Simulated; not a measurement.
# C3H9BO: a spread of methods and bases

How do the results and run time of C3H9BO respond when the settings are drawn wide?

Computed with an electronic-structure code, Gaussian basis. Level: the settings change from run to run.

**1. The molecule**

An earlier PBE0-D4 in a triple-zeta def2 set relaxation fixed the geometry.

SMILES `BCCOC`, 14 atoms, charge 0, spin multiplicity 1.

Atoms are counted from 1 here; the program's logs count them from 0.

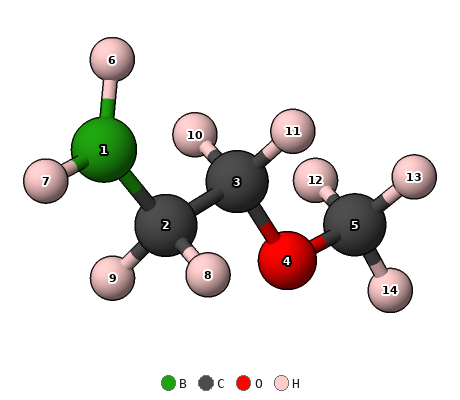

The structure; boron green, carbon dark grey, oxygen red, hydrogen pink; atoms are numbered from 1 in the order of the file.

**2. CCSD/def2-SVPD**

Set apart from the defaults: charge -1, multiplicity 2, restricted open-shell orbitals, atoms shaken by 0.03 Å, 1 DIIS vectors.

in.yaml

```yaml
crystal:
  periodic: [false, false, false]
  atoms:
    - {symbol: B, position_ang: [-1.014143, 2.000826, 1.120013]}
    - {symbol: C, position_ang: [-1.040765, 0.719691, 0.244781]}
    - {symbol: C, position_ang: [0.178756, -0.031857, 0.099434]}
    - {symbol: O, position_ang: [-0.016870, -1.112104, -0.828358]}
    - {symbol: C, position_ang: [1.176438, -1.880215, -0.971297]}
    - {symbol: H, position_ang: [-0.085144, 2.334437, 1.692505]}
    - {symbol: H, position_ang: [-2.088527, 2.629135, 1.199578]}
    - {symbol: H, position_ang: [-1.865520, 0.110635, 0.572275]}
    - {symbol: H, position_ang: [-1.476906, 1.073139, -0.849056]}
    - {symbol: H, position_ang: [1.003438, 0.604632, -0.343744]}
    - {symbol: H, position_ang: [0.632039, -0.356350, 1.066743]}
    - {symbol: H, position_ang: [2.037451, -1.282912, -1.384845]}
    - {symbol: H, position_ang: [1.558424, -2.313868, 0.024269]}
    - {symbol: H, position_ang: [0.953466, -2.698964, -1.575899]}
basis:
  gaussian: {orbitals: def2-SVPD}
total_charge: -1
magnetization: {spin_polarized: false, initial_magnetization: 1}
hamiltonian: {xc: {name: HF}}
correlation: {method: ccsd, diis_vectors: 1}
```

Launch:

```sh
$ dft run in.yaml --threads 4 --pin off --events-out ev --progress --plain --max-ram 10444MiB
```

The log of the run (excerpt; [...] marks lines left out):

```text
Functional definition: HF
  name "HF"
  cite "Fock, Z. Phys. 61, 126 (1930) doi:10.1007/BF01340294"
  parent pbe
[...]
1737 factors; integrals over basis functions are off by at most 1.1e-3 eV
[...]
mean field -5935.38883289 eV, -218.1215164577 hartree, gradient 5.8e-6 eV, S^2 0.750000; 8 other end points of the search recorded, 0 dependent functions left out
[...]
determinant -5935.38883289 eV, -218.1215164577 hartree, with singles and doubles -5957.79940859 eV, -218.9450899243 hartree
determinant -5934.79506386 eV, -218.0996958484 hartree, with singles and doubles -5956.76583679 eV, -218.9071068610 hartree
determinant -5934.09546548 eV, -218.0739860820 hartree, with singles and doubles -5956.19219185 eV, -218.8860257985 hartree
5 core orbitals not correlated: weight in the atoms' cores, before any rotation towards them, 1.000 or more for the frozen orbitals, at most 0.000 for the correlated occupied ones
reference -5935.38883289 eV, -218.1215164577 hartree; 16, 15 occupied and 154, 155 virtual orbitals, 1737 factors
second order -20.63550380 eV of doubles, -0.04771675 eV of singles
cycle   1  -22.31341829 eV  change   -7.0e-1 eV  update   3.6e-2
[...]
cycle  17  -22.35617473 eV  change    3.6e-6 eV  update   3.5e-5
Total energy: -5957.74500763 eV, -218.9430907257 hartree
```

Wall time 97 s (4 threads of Intel Xeon at 2.60GHz, shared host); peak memory 5 GiB.

T1 0.014.

**3. BLYP/ANO-RCC-VTZP**

This run has D3(BJ) dispersion.

in.yaml

```yaml
crystal:
  periodic: [false, false, false]
  atoms:
    - {symbol: B, position_ang: [-1.060014, 2.010078, 1.104138]}
    - {symbol: C, position_ang: [-1.071600, 0.751432, 0.200212]}
    - {symbol: C, position_ang: [0.223094, -0.009490, 0.062035]}
    - {symbol: O, position_ang: [0.029524, -1.118468, -0.778735]}
    - {symbol: C, position_ang: [1.197562, -1.869406, -0.950153]}
    - {symbol: H, position_ang: [-0.075073, 2.367911, 1.688369]}
    - {symbol: H, position_ang: [-2.062527, 2.652167, 1.233696]}
    - {symbol: H, position_ang: [-1.863141, 0.082810, 0.573283]}
    - {symbol: H, position_ang: [-1.445225, 1.046202, -0.792131]}
    - {symbol: H, position_ang: [1.008448, 0.643303, -0.351706]}
    - {symbol: H, position_ang: [0.577648, -0.343874, 1.050215]}
    - {symbol: H, position_ang: [1.999636, -1.271308, -1.406005]}
    - {symbol: H, position_ang: [1.567143, -2.266405, 0.006216]}
    - {symbol: H, position_ang: [0.961526, -2.704150, -1.610634]}
basis:
  gaussian: {orbitals: ANO-RCC-VTZP}
hamiltonian: {xc: {name: BLYP}, dispersion: d3bj}
```

Same command.

The log of the run:

```text
Functional definition: BLYP
  name "BLYP"
  cite "Becke, Phys. Rev. A 38, 3098 (1988) doi:10.1103/PhysRevA.38.3098"
  cite "Lee, Yang & Parr, Phys. Rev. B 37, 785 (1988) doi:10.1103/PhysRevB.37.785"
  parameter beta = 0.0042
  parameter a = 0.04918
  parameter b = 0.132
  parameter c = 0.2533
  parameter d = 0.349
  exchange = b88_x(beta = beta)
  correlation = lyp_c(a = a, b = b, c = c, d = d)
1652 factors; their error is unknown
mean field evaluation 1: about -5967.9462 eV, gradient 8.0e1 eV
mean field evaluation 2: about -5911.4661 eV, gradient 1.7e2 eV
mean field evaluation 4: about -5982.5816 eV, gradient 1.3e1 eV
mean field evaluation 8: about -5982.8659 eV, gradient 3.8e-1 eV
mean field evaluation 16: about -5982.8277 eV, gradient 8.8e-4 eV
mean field -5982.82767819 eV, -219.8648618673 hartree, gradient 3.5e-5 eV, S^2 0.000000; 0 other end points of the search recorded, 0 dependent functions left out
reference -5982.82816947 eV, -219.8648799214 hartree; 20, 20 occupied and 256, 256 virtual orbitals, 1652 factors
Total energy: -5983.31527935 eV, -219.8827808793 hartree
Relativity: scalar
```

Run time: 4.5 s. Hardware: 4 threads of Intel Xeon at 2.60GHz, shared host; peak memory 0.58 GiB.

**4. wB97M-V/def2-TZVP**

Set apart from the defaults: unrestricted orbitals, atoms shaken by 0.03 Å, relativity set to scalar, the search for lower states set to off.

in.yaml

```yaml
crystal:
  periodic: [false, false, false]
  atoms:
    - {symbol: B, position_ang: [-1.099487, 2.044035, 1.121632]}
    - {symbol: C, position_ang: [-1.049620, 0.715351, 0.221583]}
    - {symbol: C, position_ang: [0.228619, -0.018104, 0.039607]}
    - {symbol: O, position_ang: [0.050908, -1.164904, -0.826311]}
    - {symbol: C, position_ang: [1.211562, -1.841455, -0.950874]}
    - {symbol: H, position_ang: [-0.082561, 2.391078, 1.713678]}
    - {symbol: H, position_ang: [-2.140727, 2.612823, 1.284514]}
    - {symbol: H, position_ang: [-1.852707, 0.066093, 0.540650]}
    - {symbol: H, position_ang: [-1.379227, 1.026027, -0.793976]}
    - {symbol: H, position_ang: [0.983038, 0.658187, -0.356391]}
    - {symbol: H, position_ang: [0.559266, -0.356116, 1.060178]}
    - {symbol: H, position_ang: [2.049789, -1.250705, -1.360880]}
    - {symbol: H, position_ang: [1.543716, -2.237909, 0.023473]}
    - {symbol: H, position_ang: [0.991876, -2.697729, -1.619833]}
basis:
  gaussian: {orbitals: def2-TZVP}
magnetization: {spin_polarized: true, initial_magnetization: 0}
hamiltonian: {xc: {name: wB97M-V}, pseudopotentials: {relativity: scalar}}
scf: {lower_state_search: off}
```

The command is unchanged.

The log of the run (excerpt; [...] marks lines left out):

```text
Functional definition: wB97M-V
  name "wB97M-V"
  cite "Mardirossian & Head-Gordon, J. Chem. Phys. 144, 214110 (2016) doi:10.1063/1.4952647"
  cite "Becke, J. Chem. Phys. 107, 8554 (1997) doi:10.1063/1.475007"
  cite "Vydrov & Van Voorhis, J. Chem. Phys. 133, 244103 (2010) doi:10.1063/1.3521275"
  # Of w^i u^j: cxij and so on, Table III.
[...]
  gx(w, u) = 1 - cx + cx01*u + cx10*w
  gss(w, u) = css00 + css04*u^4 + css10*w + css20*w^2 + css43*w^4*u^3
  gos(w, u) = cos00 + cos10*w + (cos20 + cos21*u)*w^2 + (cos60 + cos61*u)*w^6
[...]
      + integral(e_c_pw_mod_opposite_spin*gos(b97_w_opposite, b97_u_opposite)) + vv10(b, c)
[...]
1256 factors; their error is unknown
379 factors; integrals over basis functions are off by at most 1.6e-5 eV
[...]
mean field -5981.70230340 eV, -219.8235051066 hartree, gradient 2.4e-6 eV, S^2 0.000000; 0 other end points of the search recorded, 0 dependent functions left out
reference -5981.70236221 eV, -219.8235072678 hartree; 20, 20 occupied and 189, 189 virtual orbitals, 1256 factors
Total energy: -5981.70236221 eV, -219.8235072678 hartree
Relativity: scalar
Checks for a lower state left out: stability, starts, cluster_reference, orbital_swaps, neighbouring_geometries, increment
```

Run time: 6.5 s. Hardware: 4 threads of Intel Xeon at 2.60GHz, shared host; peak memory 0.66 GiB.

⟨S²⟩ 0.000.

**5. revPBE/def2-TZVPP**

This run has D4 dispersion.

in.yaml

```yaml
crystal:
  periodic: [false, false, false]
  atoms:
    - {symbol: B, position_ang: [-1.060014, 2.010078, 1.104138]}
    - {symbol: C, position_ang: [-1.071600, 0.751432, 0.200212]}
    - {symbol: C, position_ang: [0.223094, -0.009490, 0.062035]}
    - {symbol: O, position_ang: [0.029524, -1.118468, -0.778735]}
    - {symbol: C, position_ang: [1.197562, -1.869406, -0.950153]}
    - {symbol: H, position_ang: [-0.075073, 2.367911, 1.688369]}
    - {symbol: H, position_ang: [-2.062527, 2.652167, 1.233696]}
    - {symbol: H, position_ang: [-1.863141, 0.082810, 0.573283]}
    - {symbol: H, position_ang: [-1.445225, 1.046202, -0.792131]}
    - {symbol: H, position_ang: [1.008448, 0.643303, -0.351706]}
    - {symbol: H, position_ang: [0.577648, -0.343874, 1.050215]}
    - {symbol: H, position_ang: [1.999636, -1.271308, -1.406005]}
    - {symbol: H, position_ang: [1.567143, -2.266405, 0.006216]}
    - {symbol: H, position_ang: [0.961526, -2.704150, -1.610634]}
basis:
  gaussian: {orbitals: def2-TZVPP}
hamiltonian: {xc: {name: revPBE}, dispersion: d4}
output: {forces: true}
```

Same command.

The log of the run (excerpt; [...] marks lines left out):

```text
Functional definition: revPBE
  name "revPBE"
  cite "Zhang & Yang, Phys. Rev. Lett. 80, 890 (1998) doi:10.1103/PhysRevLett.80.890"
  cite "Perdew, Burke & Ernzerhof, Phys. Rev. Lett. 77, 3865 (1996) doi:10.1103/PhysRevLett.77.3865"
[...]
1391 factors; their error is unknown
[...]
mean field -5980.44182630 eV, -219.7771834276 hartree, gradient 9.2e-6 eV, S^2 0.000000; 0 other end points of the search recorded, 0 dependent functions left out
[...]
reference -5980.44189194 eV, -219.7771858398 hartree; 20, 20 occupied and 261, 261 virtual orbitals, 1391 factors
Total energy: -5981.22204331 eV, -219.8058558736 hartree
Atom 0 at    -1.060014     2.010078     1.104138 Å, force     0.001975     0.073981     0.053532 eV/Å
Atom 1 at    -1.071600     0.751432     0.200212 Å, force    -0.055432     0.115288     0.061526 eV/Å
[...]
Atom 4 at     1.197562    -1.869406    -0.950153 Å, force     0.318535    -0.221304    -0.058168 eV/Å
Atom 5 at    -0.075073     2.367911     1.688369 Å, force     0.121914     0.041703     0.070225 eV/Å
Atom 6 at    -2.062527     2.652167     1.233696 Å, force    -0.133434     0.086470     0.017924 eV/Å
Atom 7 at    -1.863141     0.082810     0.573283 Å, force    -0.189664    -0.140462     0.064393 eV/Å
Atom 8 at    -1.445225     1.046202    -0.792131 Å, force    -0.104817     0.055660    -0.214372 eV/Å
Atom 9 at     1.008448     0.643303    -0.351706 Å, force     0.191171     0.168262    -0.071744 eV/Å
Atom 10 at     0.577648    -0.343874     1.050215 Å, force     0.094827    -0.052364     0.241021 eV/Å
Atom 11 at     1.999636    -1.271308    -1.406005 Å, force     0.222570     0.128453    -0.108266 eV/Å
Atom 12 at     1.567143    -2.266405     0.006216 Å, force     0.119850    -0.108156     0.227354 eV/Å
Atom 13 at     0.961526    -2.704150    -1.610634 Å, force    -0.047543    -0.199902    -0.155481 eV/Å
Dipole moment:     0.152350    -0.067767    -0.001499 e Å
```

Wall time 2.4 s (4 threads of Intel Xeon at 2.60GHz, shared host); peak memory 0.58 GiB.

Largest force 0.808 eV/Å, dipole 0.80 D.

**6. SPW92/cc-pVTZ-DK**

in.yaml, as its differences from that of step 5:

```diff
@@ -18,4 +18,3 @@
 basis:
-  gaussian: {orbitals: def2-TZVPP}
-hamiltonian: {xc: {name: revPBE}, dispersion: d4}
-output: {forces: true}
+  gaussian: {orbitals: cc-pVTZ-DK}
+hamiltonian: {xc: {name: SPW92}}
```

The command is unchanged.

The log of the run:

```text
Functional definition: SPW92
  name "SPW92"
  cite "Dirac, Proc. Camb. Phil. Soc. 26, 376 (1930) doi:10.1017/S0305004100016108"
  cite "Slater, Phys. Rev. 81, 385 (1951) doi:10.1103/PhysRev.81.385"
  cite "Perdew & Wang, Phys. Rev. B 45, 13244 (1992) doi:10.1103/PhysRevB.45.13244"
  exchange = slater_x
  correlation = pw_c
1415 factors; their error is unknown
mean field evaluation 1: about -5917.1395 eV, gradient 7.8e1 eV
mean field evaluation 2: about -5889.9505 eV, gradient 1.3e2 eV
mean field evaluation 4: about -5931.0972 eV, gradient 1.2e1 eV
mean field evaluation 8: about -5931.3282 eV, gradient 2.9e-1 eV
mean field evaluation 16: about -5931.2898 eV, gradient 4.6e-4 eV
mean field -5931.28977986 eV, -217.9708790372 hartree, gradient 7.0e-5 eV, S^2 0.000000; 0 other end points of the search recorded, 0 dependent functions left out
reference -5931.28982430 eV, -217.9708806705 hartree; 20, 20 occupied and 256, 256 virtual orbitals, 1415 factors
Total energy: -5931.28982430 eV, -217.9708806705 hartree
Relativity: scalar
```

Run time: 1.3 s. Hardware: 4 threads of Intel Xeon at 2.60GHz, shared host; peak memory 0.58 GiB.

**7. r2SCAN50/6-31G***

Set apart from the defaults: the search for lower states set to light.

in.yaml, as its differences from that of step 6:

```diff
@@ -18,3 +18,5 @@
 basis:
-  gaussian: {orbitals: cc-pVTZ-DK}
-hamiltonian: {xc: {name: SPW92}}
+  gaussian: {orbitals: "6-31G*"}
+hamiltonian: {xc: {name: r2SCAN50}}
+scf: {lower_state_search: light}
+output: {forces: true}
```

Launched as before.

The log of the run (excerpt; [...] marks lines left out):

```text
Functional definition: r2SCAN50
  name "r2SCAN50"
  cite "Bursch, Neugebauer, Ehlert & Grimme, J. Chem. Phys. 156, 134105 (2022) doi:10.1063/5.0086040"
  cite "Furness, Kaplan, Ning, Perdew & Sun, J. Phys. Chem. Lett. 11, 8208 (2020) doi:10.1021/acs.jpclett.0c02405"
  cite "Furness, Kaplan, Ning, Perdew & Sun, J. Phys. Chem. Lett. 11, 9248 (2020) doi:10.1021/acs.jpclett.0c03077"
  parent r2scan
[...]
990 factors; integrals over basis functions are off by at most 5.3e-4 eV
[...]
mean field -5975.34179132 eV, -219.5897605988 hartree, gradient 2.5e-5 eV, S^2 0.000000; 0 other end points of the search recorded, 0 dependent functions left out
[...]
reference -5975.34179596 eV, -219.5897607692 hartree; 20, 20 occupied and 73, 73 virtual orbitals, 990 factors
Total energy: -5975.34179596 eV, -219.5897607692 hartree
[...]
Atom 4 at     1.197562    -1.869406    -0.950153 Å, force    -0.121404     0.129456     0.054149 eV/Å
Atom 5 at    -0.075073     2.367911     1.688369 Å, force    -0.136248    -0.042416    -0.075171 eV/Å
Atom 6 at    -2.062527     2.652167     1.233696 Å, force     0.143466    -0.086445    -0.014420 eV/Å
Atom 7 at    -1.863141     0.082810     0.573283 Å, force     0.210055     0.113222    -0.077766 eV/Å
Atom 8 at    -1.445225     1.046202    -0.792131 Å, force     0.124835    -0.081615     0.200242 eV/Å
Atom 9 at     1.008448     0.643303    -0.351706 Å, force    -0.193067    -0.168535     0.093096 eV/Å
Atom 10 at     0.577648    -0.343874     1.050215 Å, force    -0.088407     0.071288    -0.247514 eV/Å
Atom 11 at     1.999636    -1.271308    -1.406005 Å, force    -0.208860    -0.131768     0.112418 eV/Å
Atom 12 at     1.567143    -2.266405     0.006216 Å, force    -0.105102     0.106751    -0.226198 eV/Å
Atom 13 at     0.961526    -2.704150    -1.610634 Å, force     0.023067     0.206321     0.152460 eV/Å
Dipole moment:     0.194454    -0.027010     0.040477 e Å
```

Run time: 1.9 s. Hardware: 4 threads of Intel Xeon at 2.60GHz, shared host; peak memory 0.58 GiB.

Largest force 0.467 eV/Å, dipole 0.96 D.

**8. r2SCAN0/def2-SVP**

in.yaml, as its differences from that of step 7:

```diff
@@ -18,5 +18,3 @@
 basis:
-  gaussian: {orbitals: "6-31G*"}
-hamiltonian: {xc: {name: r2SCAN50}}
-scf: {lower_state_search: light}
-output: {forces: true}
+  gaussian: {orbitals: def2-SVP}
+hamiltonian: {xc: {name: r2SCAN0}}
```

Launched as before.

The log of the run (excerpt; [...] marks lines left out):

```text
Functional definition: r2SCAN0
  name "r2SCAN0"
  cite "Bursch, Neugebauer, Ehlert & Grimme, J. Chem. Phys. 156, 134105 (2022) doi:10.1063/5.0086040"
  cite "Furness, Kaplan, Ning, Perdew & Sun, J. Phys. Chem. Lett. 11, 8208 (2020) doi:10.1021/acs.jpclett.0c02405"
  cite "Furness, Kaplan, Ning, Perdew & Sun, J. Phys. Chem. Lett. 11, 9248 (2020) doi:10.1021/acs.jpclett.0c03077"
  parent r2scan
[...]
1293 factors; their error is unknown
[...]
mean field -5971.36428552 eV, -219.4435899568 hartree, gradient 5.9e-5 eV, S^2 0.000000; 0 other end points of the search recorded, 0 dependent functions left out
reference -5971.36429465 eV, -219.4435902921 hartree; 20, 20 occupied and 95, 95 virtual orbitals, 1293 factors
Total energy: -5971.36429465 eV, -219.4435902921 hartree
```

It took 1.4 s on 4 threads of Intel Xeon at 2.60GHz, shared host; peak memory 0.58 GiB.

**9. rPW86-PBE/def2-TZVP**

in.yaml, as its differences from that of step 8:

```diff
@@ -18,3 +18,4 @@
 basis:
-  gaussian: {orbitals: def2-SVP}
-hamiltonian: {xc: {name: r2SCAN0}}
+  gaussian: {orbitals: def2-TZVP}
+hamiltonian: {xc: {name: rPW86-PBE}}
+output: {forces: true}
```

The command is unchanged.

The log of the run (excerpt; [...] marks lines left out):

```text
Functional definition: rPW86-PBE
  name "rPW86-PBE"
  cite "Murray, Lee & Langreth, J. Chem. Theory Comput. 5, 2754 (2009) doi:10.1021/ct900365q"
  cite "Perdew, Burke & Ernzerhof, Phys. Rev. Lett. 77, 3865 (1996) doi:10.1103/PhysRevLett.77.3865"
  parent pbe
[...]
1256 factors; their error is unknown
[...]
mean field -5995.58442374 eV, -220.3336636193 hartree, gradient 7.6e-6 eV, S^2 0.000000; 0 other end points of the search recorded, 0 dependent functions left out
[...]
reference -5995.58455552 eV, -220.3336684621 hartree; 20, 20 occupied and 189, 189 virtual orbitals, 1256 factors
Total energy: -5995.58455552 eV, -220.3336684621 hartree
Atom 0 at    -1.060014     2.010078     1.104138 Å, force    -0.019913     0.118777     0.078541 eV/Å
Atom 1 at    -1.071600     0.751432     0.200212 Å, force    -0.129605     0.183567     0.088838 eV/Å
[...]
Atom 4 at     1.197562    -1.869406    -0.950153 Å, force     0.483099    -0.397246    -0.131820 eV/Å
Atom 5 at    -0.075073     2.367911     1.688369 Å, force     0.002483     0.009079     0.007083 eV/Å
Atom 6 at    -2.062527     2.652167     1.233696 Å, force    -0.004952     0.012588     0.007377 eV/Å
Atom 7 at    -1.863141     0.082810     0.573283 Å, force    -0.123598    -0.094160     0.034833 eV/Å
Atom 8 at    -1.445225     1.046202    -0.792131 Å, force    -0.069972     0.029150    -0.140031 eV/Å
Atom 9 at     1.008448     0.643303    -0.351706 Å, force     0.134488     0.112028    -0.045634 eV/Å
Atom 10 at     0.577648    -0.343874     1.050215 Å, force     0.070225    -0.035031     0.162756 eV/Å
Atom 11 at     1.999636    -1.271308    -1.406005 Å, force     0.147288     0.073382    -0.068380 eV/Å
Atom 12 at     1.567143    -2.266405     0.006216 Å, force     0.083776    -0.073091     0.139283 eV/Å
Atom 13 at     0.961526    -2.704150    -1.610634 Å, force    -0.019413    -0.114376    -0.086568 eV/Å
Dipole moment:     0.158133    -0.065942     0.001500 e Å
```

Run time: 3.7 s. Hardware: 4 threads of Intel Xeon at 2.60GHz, shared host; peak memory 0.58 GiB.

Largest force 0.839 eV/Å, dipole 0.82 D.

**10. r2SCANh/aug-pcseg-2**

Set apart from the defaults: the search for lower states set to light.

in.yaml, as its differences from that of step 9:

```diff
@@ -18,4 +18,4 @@
 basis:
-  gaussian: {orbitals: def2-TZVP}
-hamiltonian: {xc: {name: rPW86-PBE}}
-output: {forces: true}
+  gaussian: {orbitals: aug-pcseg-2}
+hamiltonian: {xc: {name: r2SCANh}}
+scf: {lower_state_search: light}
```

Same command.

The log of the run (excerpt; [...] marks lines left out):

```text
Functional definition: r2SCANh
  name "r2SCANh"
  cite "Bursch, Neugebauer, Ehlert & Grimme, J. Chem. Phys. 156, 134105 (2022) doi:10.1063/5.0086040"
  cite "Furness, Kaplan, Ning, Perdew & Sun, J. Phys. Chem. Lett. 11, 8208 (2020) doi:10.1021/acs.jpclett.0c02405"
  cite "Furness, Kaplan, Ning, Perdew & Sun, J. Phys. Chem. Lett. 11, 9248 (2020) doi:10.1021/acs.jpclett.0c03077"
  parent r2scan
[...]
1556 factors; their error is unknown
[...]
mean field -5978.48048733 eV, -219.7051055497 hartree, gradient 9.0e-6 eV, S^2 0.000000; 0 other end points of the search recorded, 0 dependent functions left out
reference -5978.48050976 eV, -219.7051063742 hartree; 20, 20 occupied and 417, 417 virtual orbitals, 1556 factors
Total energy: -5978.48050976 eV, -219.7051063742 hartree
```

It took 8 s on 4 threads of Intel Xeon at 2.60GHz, shared host; peak memory 1.2 GiB.

**11. The runs in one table**

```csv
level,charge,multiplicity,geometry,functions,energy (eV),time
CCSD/def2-SVPD,-1,2,shaken,175,-5957.745,97 s
BLYP/ANO-RCC-VTZP,0,1,relaxed,276,-5983.315,4.5 s
wB97M-V/def2-TZVP,0,1,shaken,209,-5981.702,6.5 s
revPBE/def2-TZVPP,0,1,relaxed,281,-5981.222,2.4 s
SPW92/cc-pVTZ-DK,0,1,relaxed,276,-5931.290,1.3 s
r2SCAN50/6-31G*,0,1,relaxed,93,-5975.342,1.9 s
r2SCAN0/def2-SVP,0,1,relaxed,115,-5971.364,1.4 s
rPW86-PBE/def2-TZVP,0,1,relaxed,209,-5995.585,3.7 s
r2SCANh/aug-pcseg-2,0,1,relaxed,437,-5978.481,8 s
```

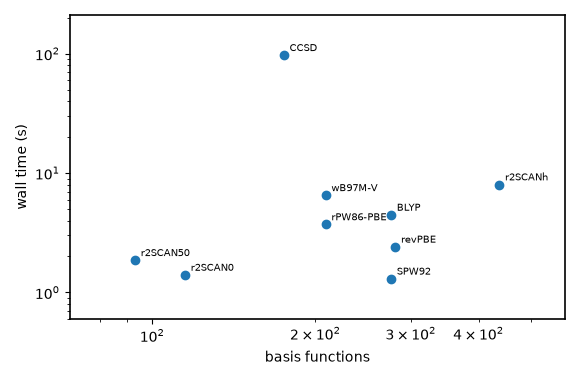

Wall time against the number of basis functions (shared host).

**12. Results**

| quantity | value |
| --- | --- |
| runs | 9 |
| quickest | SPW92/cc-pVTZ-DK, 1.3 s |
| slowest | CCSD/def2-SVPD, 97 s |
| spread of total energies, same state and geometry | 64.3 eV |
| dipole, same state and geometry | 0.80 to 0.96 D |

Run time spans a factor of 75, from SPW92/cc-pVTZ-DK to CCSD/def2-SVPD. The jobs differ in tasks and options as well as level. The totals spread over 64 eV; they can't be compared across methods or bases. At the PBE0-D4/def2-TZVP geometry and in the same state, the sound runs without point charges leave forces up to 0.84 eV/Å (rPW86-PBE/def2-TZVP). At that geometry and state the dipole changes by 20 % between the lowest and highest value.
